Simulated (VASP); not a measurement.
# Run report: CoO, ELF calculation (part 1 of 2)

- system: CoO (Fm-3m, 8 atoms in the cell)
- method: Kohn-Sham DFT of a periodic cell, TPSS with D3(BJ), VASP PAW PBE potentials, recommended, release 54, spin-polarised (VASP 6.6.1)

The structure derives from an entry of the Crystallography Open Database.

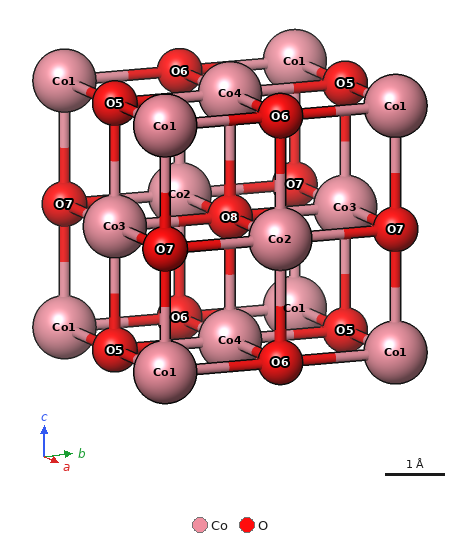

*The structure (ball-and-stick view of the cell of the calculation, seen slightly off an axis; atoms are numbered from 1 in the order of the input).*

Near neighbours in the crystal (not all of them lie inside the picture): Co has 6 O at 2.13 Å; O has 6 Co at 2.13 Å.

### INCAR
```
PREC = Accurate
ENCUT = 520
EDIFF = 1E-6
ISMEAR = -1
SIGMA = 0.02
LREAL = False
LASPH = True
NELM = 120
ALGO = Normal
ISIF = 2
LWAVE = False
LCHARG = True
ISPIN = 2
MAGMOM = 2 2 2 2 0 0 0 0
LORBIT = 11
LMAXMIX = 4
METAGGA = TPSS
LMIXTAU = True
IVDW = 12
LELF = True
```

### KPOINTS
```
Automatic mesh
0
Gamma
  6 6 6
```

### POSCAR
```
Co O 
 1.0000000000000000
     4.2629999999999999    0.0000000000000000    0.0000000000000000
     0.0000000000000000    4.2629999999999999    0.0000000000000000
     0.0000000000000000    0.0000000000000000    4.2629999999999999
 Co  O  
   4   4
Cartesian
  0.0000000000000000  0.0000000000000000  0.0000000000000000
  0.0000000000000000  2.1315000000000000  2.1315000000000000
  2.1315000000000000  0.0000000000000000  2.1315000000000000
  2.1315000000000000  2.1315000000000000  0.0000000000000000
  2.1315000000000000  0.0000000000000000  0.0000000000000000
  0.0000000000000000  2.1315000000000000  0.0000000000000000
  0.0000000000000000  0.0000000000000000  2.1315000000000000
  2.1315000000000000  2.1315000000000000  2.1315000000000000
```

Hardware: 1 thread of Intel Xeon (Sapphire Rapids), 288 GiB of memory available, shared host.

Run as:
```bash
ase convert -i cif -o vasp CoO.cif POSCAR
cat potpaw_PBE.54/Co/POTCAR potpaw_PBE.54/O/POTCAR > POTCAR
mpirun -np 1 vasp_std > vasp.out
```

### OSZICAR
```
N       E                     dE             d eps       ncg     rms          rms(c)
DAV:   1     0.642412771481E+03    0.64241E+03   -0.29669E+04  3200   0.205E+03
DAV:   2     0.594068601360E+02   -0.58301E+03   -0.55172E+03  3256   0.494E+02
DAV:   3    -0.327381688621E+02   -0.92145E+02   -0.83792E+02  3856   0.205E+02
DAV:   4    -0.381269563519E+02   -0.53888E+01   -0.52715E+01  3672   0.515E+01
DAV:   5    -0.382816567216E+02   -0.15470E+00   -0.15446E+00  4064   0.887E+00    0.305E+01
DAV:   6    -0.961952865183E+02   -0.57914E+02   -0.31310E+02  3552   0.157E+02    0.275E+01
DAV:   7    -0.938553746070E+02    0.23399E+01   -0.57175E+00  4296   0.274E+01    0.191E+01
DAV:   8    -0.911529068533E+02    0.27025E+01   -0.11955E+01  3768   0.218E+01    0.540E+00
DAV:   9    -0.924831628533E+02   -0.13303E+01   -0.19375E+00  3816   0.208E+01    0.560E+00
DAV:  10    -0.927176084906E+02   -0.23445E+00   -0.27549E-01  4872   0.101E+01    0.236E+00
DAV:  11    -0.927126696747E+02    0.49388E-02   -0.94487E-02  3472   0.202E+00    0.145E+00
DAV:  12    -0.927053047866E+02    0.73649E-02   -0.21091E-01  4296   0.303E+00    0.615E-01
DAV:  13    -0.927021652501E+02    0.31395E-02   -0.17605E-02  3800   0.114E+00    0.271E-01
DAV:  14    -0.927016762048E+02    0.48905E-03   -0.33259E-03  3872   0.354E-01    0.952E-02
DAV:  15    -0.927017608886E+02   -0.84684E-04   -0.21196E-04  4016   0.133E-01    0.865E-02
DAV:  16    -0.927017433174E+02    0.17571E-04   -0.55465E-04  4576   0.161E-01    0.494E-02
DAV:  17    -0.927017348038E+02    0.85136E-05   -0.63558E-05  4576   0.104E-01    0.237E-02
DAV:  18    -0.927017419503E+02   -0.71465E-05   -0.10911E-05  3488   0.401E-02    0.115E-02
DAV:  19    -0.927017389162E+02    0.30341E-05   -0.36026E-06  3000   0.186E-02    0.389E-03
DAV:  20    -0.927017394363E+02   -0.52006E-06   -0.12209E-06  1736   0.114E-02
   1 F= -.95567874E+02 E0= -.95556005E+02  d E =-.237367E-01  mag=    11.4949
```

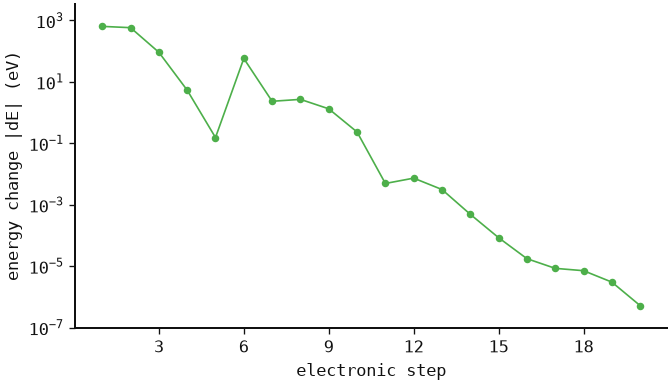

*Convergence of the self-consistent field: energy change |dE| against the electronic step.*

It takes 20 electronic steps. The density is held fixed in the first few steps, and dE rises again when its update begins.

### Parts of OUTCAR
```
PREC = Accurate
   ENCUT = 520
   EDIFF = 1E-6
   ISMEAR = -1
   LREAL = False
   LASPH = True
   NELM = 120
   ISIF = 2
   ISPIN = 2
   LORBIT = 11
   METAGGA = TPSS
   IVDW = 12
 IVDW          = 12
 VDW_S6        =  1.00000000  s6, scaling of the dipole-dipole dispersion
 VDW_S8        =  1.94350004  s8, scaling of the dipole-quadrupole dispersion
 VDW_A1        =  0.45350000  a1, scaling of the critical radii
 VDW_A2        =  4.47520018  a2, offset of the critical radii
 VDW_RADIUS    = 50.20216178  two-body interaction cutoff (in Angstroms)
 VDW_CNRADIUS  = 21.16708996  CN, coordination number cutoff (in Angstroms)

 ion  position               nearest neighbor table
   1  0.000  0.000  0.000-   5 2.13   6 2.13   7 2.13   7 2.13   6 2.13   5 2.13   2 3.01   3 3.01
                             2 3.01   2 3.01   4 3.01   3 3.01   2 3.01   3 3.01   4 3.01   4 3.01
   2  0.000  0.500  0.500-   6 2.13   7 2.13   8 2.13   6 2.13   7 2.13   8 2.13   1 3.01   4 3.01
                             1 3.01   1 3.01   3 3.01   3 3.01   1 3.01   3 3.01   4 3.01   4 3.01
   3  0.500  0.000  0.500-   5 2.13   7 2.13   8 2.13   5 2.13   8 2.13   7 2.13   1 3.01   4 3.01
                             1 3.01   2 3.01   4 3.01   2 3.01   4 3.01   1 3.01   2 3.01   4 3.01
   4  0.500  0.500  0.000-   5 2.13   6 2.13   8 2.13   8 2.13   5 2.13   6 2.13   2 3.01   3 3.01
                             1 3.01   1 3.01   3 3.01   2 3.01   3 3.01   1 3.01   2 3.01   3 3.01
   5  0.500  0.000  0.000-   1 2.13   3 2.13   4 2.13   3 2.13   4 2.13   1 2.13
   6  0.000  0.500  0.000-   1 2.13   2 2.13   4 2.13   2 2.13   1 2.13   4 2.13
   7  0.000  0.000  0.500-   1 2.13   2 2.13   3 2.13   1 2.13   2 2.13   3 2.13
   8  0.500  0.500  0.500-   2 2.13   3 2.13   4 2.13   4 2.13   3 2.13   2 2.13

  LATTYP: Found a simple cubic cell.
 ALAT       =     4.2630000000

  Lattice vectors:

 A1 = (   4.2630000000,   0.0000000000,   0.0000000000)
 A2 = (   0.0000000000,   4.2630000000,   0.0000000000)
 A3 = (   0.0000000000,   0.0000000000,   4.2630000000)

Analysis of symmetry for initial positions (statically):
=====================================================================
 Subroutine PRICEL returns following result:

  LATTYP: Found a face centered cubic cell.
 ALAT       =     4.2630000000

  Lattice vectors:

 A1 = (   2.1315000000,  -2.1315000000,   0.0000000000)
 A2 = (   2.1315000000,   0.0000000000,   2.1315000000)
 A3 = (   0.0000000000,  -2.1315000000,   2.1315000000)

   4 primitive cells build up your supercell.

 Routine SETGRP: Setting up the symmetry group for a
 simple cubic supercell.

 Subroutine GETGRP returns: Found 48 space group operations
 (whereof 48 operations were pure point group operations)
 out of a pool of 48 trial point group operations.

The static configuration has the point symmetry O_h .

Analysis of symmetry for dynamics (positions and initial velocities):
=====================================================================
 Subroutine PRICEL returns following result:

  LATTYP: Found a face centered cubic cell.
 ALAT       =     4.2630000000

  Lattice vectors:

 A1 = (   2.1315000000,  -2.1315000000,   0.0000000000)
 A2 = (   2.1315000000,   0.0000000000,   2.1315000000)
 A3 = (   0.0000000000,  -2.1315000000,   2.1315000000)

   4 primitive cells build up your supercell.

 Routine SETGRP: Setting up the symmetry group for a
 simple cubic supercell.

 Subroutine GETGRP returns: Found 48 space group operations
 (whereof 48 operations were pure point group operations)
 out of a pool of 48 trial point group operations.

The dynamic configuration has the point symmetry O_h .

Analysis of structural, dynamic, and magnetic symmetry:
=====================================================================
 Subroutine PRICEL returns following result:

  LATTYP: Found a face centered cubic cell.
 ALAT       =     4.2630000000

  Lattice vectors:

 A1 = (   2.1315000000,  -2.1315000000,   0.0000000000)
 A2 = (   2.1315000000,   0.0000000000,   2.1315000000)
 A3 = (   0.0000000000,  -2.1315000000,   2.1315000000)

   4 primitive cells build up your supercell.

 Routine SETGRP: Setting up the symmetry group for a
 simple cubic supercell.

 Subroutine GETGRP returns: Found 48 space group operations
 (whereof 48 operations were pure point group operations)
 out of a pool of 48 trial point group operations.

The overall configuration has the point symmetry O_h .

 Subroutine INISYM returns: Found 48 space group operations
 (whereof 48 operations are pure point group operations),
 and found     4 'primitive' translations

----------------------------------------------------------------------------------------

                                     Primitive cell

  volume of cell :      19.3681

  direct lattice vectors                    reciprocal lattice vectors
     2.131500000 -2.131500000  0.000000000     0.234576589 -0.234576589 -0.234576589
     2.131500000  0.000000000  2.131500000     0.234576589  0.234576589  0.234576589
     0.000000000 -2.131500000  2.131500000    -0.234576589 -0.234576589  0.234576589

  length of vectors
     3.014396208  3.014396208  3.014396208     0.406298571  0.406298571  0.406298571

  position of ions in fractional coordinates (direct lattice)
     0.000000000  0.000000000  0.000000000
     0.500000000  0.500000000  0.500000000

  ion indices of the primitive-cell ions
   primitive index   ion index
                 1           1
                 2           5

----------------------------------------------------------------------------------------

 KPOINTS: Automatic mesh

Automatic generation of k-mesh.
 Grid dimensions read from file:
 generate k-points for:    6    6    6

 Generating k-lattice:

  Cartesian coordinates                     Fractional coordinates (reciprocal lattice)
     0.039096098  0.000000000  0.000000000     0.166666667  0.000000000  0.000000000
     0.000000000  0.039096098  0.000000000     0.000000000  0.166666667  0.000000000
     0.000000000  0.000000000  0.039096098     0.000000000  0.000000000  0.166666667

  Length of vectors
     0.039096098  0.039096098  0.039096098

  Shift w.r.t. Gamma in fractional coordinates (k-lattice)
     0.000000000  0.000000000  0.000000000

 Subroutine IBZKPT returns following result:
 ===========================================

 Found     20 irreducible k-points:

 Following reciprocal coordinates:
            Coordinates               Weight
  0.000000  0.000000  0.000000      1.000000
  0.166667  0.000000  0.000000      6.000000
  0.333333  0.000000  0.000000      6.000000
  0.500000  0.000000  0.000000      3.000000
  0.166667  0.166667  0.000000     12.000000
  0.333333  0.166667  0.000000     24.000000
  0.500000  0.166667  0.000000     12.000000
  0.333333  0.333333  0.000000     12.000000
  0.500000  0.333333  0.000000     12.000000
  0.500000  0.500000  0.000000      3.000000
  0.166667  0.166667  0.166667      8.000000
  0.333333  0.166667  0.166667     24.000000
  0.500000  0.166667  0.166667     12.000000
  0.333333  0.333333  0.166667     24.000000
  0.500000  0.333333  0.166667     24.000000
  0.500000  0.500000  0.166667      6.000000
  0.333333  0.333333  0.333333      8.000000
  0.500000  0.333333  0.333333     12.000000
  0.500000  0.500000  0.333333      6.000000
  0.500000  0.500000  0.500000      1.000000
   k-points           NKPTS =     20   k-points in BZ     NKDIM =     20   number of bands    NBANDS=     40
   number of dos      NEDOS =    301   number of ions     NIONS =      8
   total plane-waves  NPLWV =  32768
   dimension x,y,z NGX =    32 NGY =   32 NGZ =   32
   dimension x,y,z NGXF=    64 NGYF=   64 NGZF=   64
   ions per type =               4   4
   NGX,Y,Z   is equivalent  to a cutoff of  12.48, 12.48, 12.48 a.u.
   NGXF,Y,Z  is equivalent  to a cutoff of  24.96, 24.96, 24.96 a.u.
 SYSTEM =  unknown system
   PREC   = accura    normal or accurate (medium, high low for compatibility)
   ISTART =      0    job   : 0-new  1-cont  2-samecut
   ICHARG =      2    charge: 1-file 2-atom 10-const
   ISPIN  =      2    spin polarized calculation?
   LNONCOLLINEAR =      F non collinear calculations
   LSORBIT =      F    spin-orbit coupling
   LASPH  =      T    aspherical Exc in radial PAW
   ENCUT  =  520.0 eV  38.22 Ry    6.18 a.u.   7.93  7.93  7.93*2*pi/ulx,y,z
   NELM   =    120;   NELMIN=  2; NELMDL= -5     # of ELM steps
   EDIFF  = 0.1E-05   stopping-criterion for ELM
   LREAL  =      F    real-space projection
   EDIFFG = 0.1E-04   stopping-criterion for IOM
   NSW    =      0    number of steps for IOM
   IBRION =     -1    ionic relax: 0-MD 1-quasi-New 2-CG
   NFREE  =      0    steps in history (QN), initial steepest desc. (CG)
   ISIF   =      2    stress and relaxation
   ISYM   =      2    0-nonsym 1-usesym 2-fastsym
   POTIM  = 0.5000    time-step for ionic-motion
   TEBEG  =    0.0;   TEEND  =   0.0 temperature during run
   PSTRESS=    0.0 pullay stress
   NELECT =      60.0000    total number of electrons
   NUPDOWN=      -1.0000    fix difference up-down
   EMIN   =  10.00;   EMAX   =-10.00  energy-range for DOS
   EFERMI =   0.00;   METHOD = LEGACY
   ISMEAR =    -1;   SIGMA  =   0.02  broadening in eV -4-tet -1-fermi 0-gaus
   EFERMI_NEDOS =   21; number of points for ismear=-14 and -15
   IALGO  =     38    algorithm
   IMIX   =      4    mixing-type and parameters
     AMIX     =   0.40;   BMIX     =  1.00
     AMIX_MAG =   1.60;   BMIX_MAG =  1.00
  volume/ion in A,a.u.               =       9.68        65.35
  Fermi-wavevector in a.u.,A,eV,Ry     =   1.503407  2.841027 30.752334  2.260233
  Thomas-Fermi vector in A             =   2.614521
   LORBIT       =     11    0 simple, 1 ext, 2 COOP (PROOUT), +10 PAW based schemes
   METAGGA = TPSS    functional components
   LHFCALC =     F    Hartree Fock is set to
   AEXX    =    0.0000 exact exchange contribution
   IVDW    =    12    specifies the selected vdW correction
   LEPSILON=     F    determine dielectric tensor
   LRPA    =     F    only Hartree local field effects (RPA)
 spin polarized calculation
  energy-cutoff  :      520.00
  volume of cell :       77.47
 maximum number of plane-waves:      2176
 NGX is ok and might be reduce to    32
   NGX = 15   NGY = 15   NGZ = 15

 number of electron      59.9999977 magnetization       9.5940789

 number of electron      59.9999971 magnetization      11.4947648

 Free energy of the ion-electron system (eV)
  ---------------------------------------------------
  ext. energy  EPLUGINS =         0.00000000
  ---------------------------------------------------
  free energy    TOTEN  =       -92.70173944 eV

  energy without entropy =      -92.67800278  energy(sigma->0) =      -92.68987111

 E-fermi :   7.7205     XC(G=0): -12.8989     alpha+bet :-13.7974

 val. band max:        7.7130735608   @ k =   0.5000   0.5000   0.0000
 cond. band min:       7.7224052577   @ k =   0.5000   0.5000   0.0000
 fundamental gap:      0.0093316969
 Fermi energy:         7.7205474315

 spin component 1

 k-point     1 :       0.0000    0.0000    0.0000
  band No.  band energies     occupation
      1     -12.9146      1.00000
      2     -11.6914      1.00000
      3     -11.6914      1.00000
      4     -11.6914      1.00000
      5       0.8849      1.00000
      6       0.8849      1.00000
      7       0.8849      1.00000
      8       3.4177      1.00000
      9       3.4177      1.00000
     10       3.4177      1.00000
     11       3.4177      1.00000
     12       3.4177      1.00000
     13       3.4177      1.00000
     14       3.7823      1.00000
     15       3.7824      1.00000
     16       3.7824      1.00000
     17       4.4330      1.00000
     18       4.4330      1.00000
     19       4.6505      1.00000
     20       4.6505      1.00000
     21       4.6505      1.00000
     22       4.6606      1.00000
     23       4.6606      1.00000
     24       4.6606      1.00000
     25       4.7767      1.00000
     26       4.7767      1.00000
     27       4.7767      1.00000
     28       5.2529      1.00000
     29       5.2529      1.00000
     30       5.2529      1.00000
     31       5.6630      1.00000
     32       5.6630      1.00000
     33       5.6630      1.00000
     34       5.6630      1.00000
     35       5.6630      1.00000
     36       5.6630      1.00000
     37       8.6240      0.00000
     38      13.7552      0.00000
     39      13.7552      0.00000
     40      13.7552      0.00000

 k-point     2 :       0.1667    0.0000    0.0000
  band No.  band energies     occupation
      1     -12.8218      1.00000
      2     -11.7563      1.00000
      3     -11.6660      1.00000
      4     -11.6660      1.00000
      5       0.7740      1.00000
      6       0.9553      1.00000
      7       0.9553      1.00000
      8       2.7711      1.00000
      9       2.7711      1.00000
     10       2.7896      1.00000
     11       2.7896      1.00000
     12       3.2010      1.00000
     13       3.3976      1.00000
     14       3.3976      1.00000
     15       3.8391      1.00000
     16       4.1426      1.00000
     17       4.1426      1.00000
     18       4.4030      1.00000
     19       4.4030      1.00000
     20       4.4557      1.00000
     21       4.5997      1.00000
     22       4.7533      1.00000
     23       5.0720      1.00000
     24       5.0720      1.00000
     25       5.1832      1.00000
     26       5.1833      1.00000
     27       5.4163      1.00000
     28       5.4508      1.00000
     29       5.5492      1.00000
     30       5.5492      1.00000
     31       5.6632      1.00000
     32       5.6632      1.00000
     33       5.6676      1.00000
     34       5.6676      1.00000
     35       5.7273      1.00000
     36       5.7273      1.00000
     37       9.3451      0.00000
     38      13.8386      0.00000
     39      14.1772      0.00000
     40      14.1772      0.00000
```
